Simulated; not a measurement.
# MgB₂: zone-centre modes as displacements

MgB₂, hexagonal, space group P6/mmm (No. 191), with a = 3.073 Å and c = 3.533 Å. The arrows show how the atoms move in two of the vibrations at the zone centre; half a period later all arrows turn round. Modes computed with PBE by linear response (a plane-wave cutoff of 420 eV and 15 × 15 × 12 k-points), at the computed lattice constants.

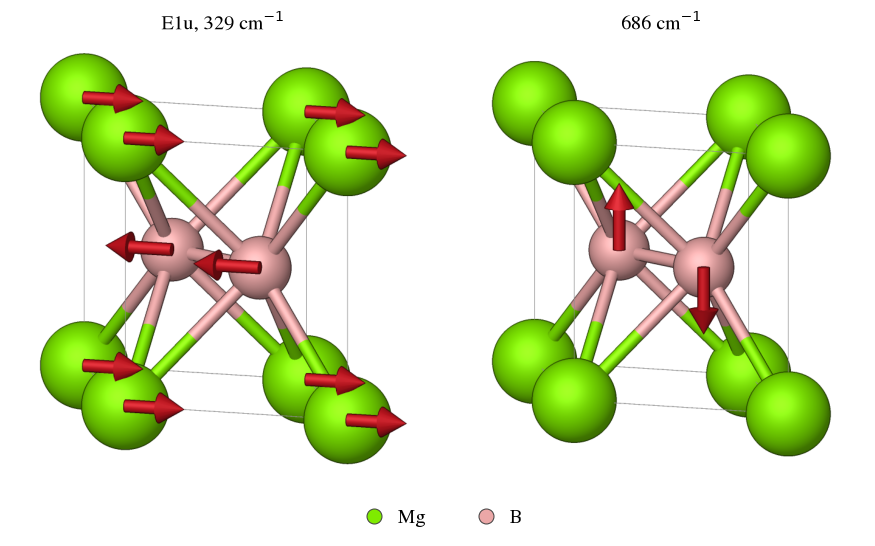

The E1u mode at 329 cm⁻¹ is twofold, so the motion can also point elsewhere; in it B has 53 % of the kinetic energy. The mode at 686 cm⁻¹: the Mg atom stays at rest and the B atoms move.

Measured cost: 26 s on 4 threads of Arm Neoverse N1, shared host (DFPT phonons, PBE, MgB2, 3 atoms, k-mesh 15×15×12, cutoff 420 eV).
